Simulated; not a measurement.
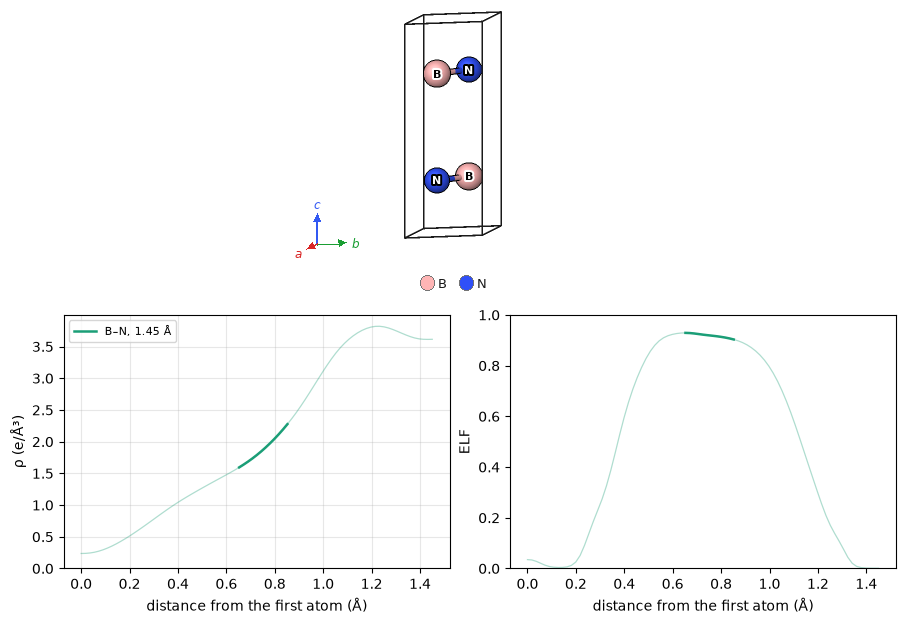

Figure 1: BN. Valence charge density (pseudo) and ELF along straight lines between neighbouring atoms. Thin, pale parts lie inside the atomic spheres. The structure is drawn too.

Space group P6₃/mmc.

Method: DFT, PBEsol, PAW with the program's default frozen-core files, scalar-relativistic.

In a PAW calculation such maps are meaningful between the atoms, not at the nuclei.

Question: What kind of bonding do the profiles show?

Answer: B–N (1.45 Å): ρ at the midpoint is about 1.8 e/Å³; the ELF peaks at about 0.95 between the atoms, as expected for a shared but strongly polarised pair.

Time and hardware: the run behind this (4 atoms in its input) took 2.4 s of wall time on one thread of Arm Neoverse V1, with a peak memory of 0.31 GiB. The host was shared with other jobs. The program was a development build.
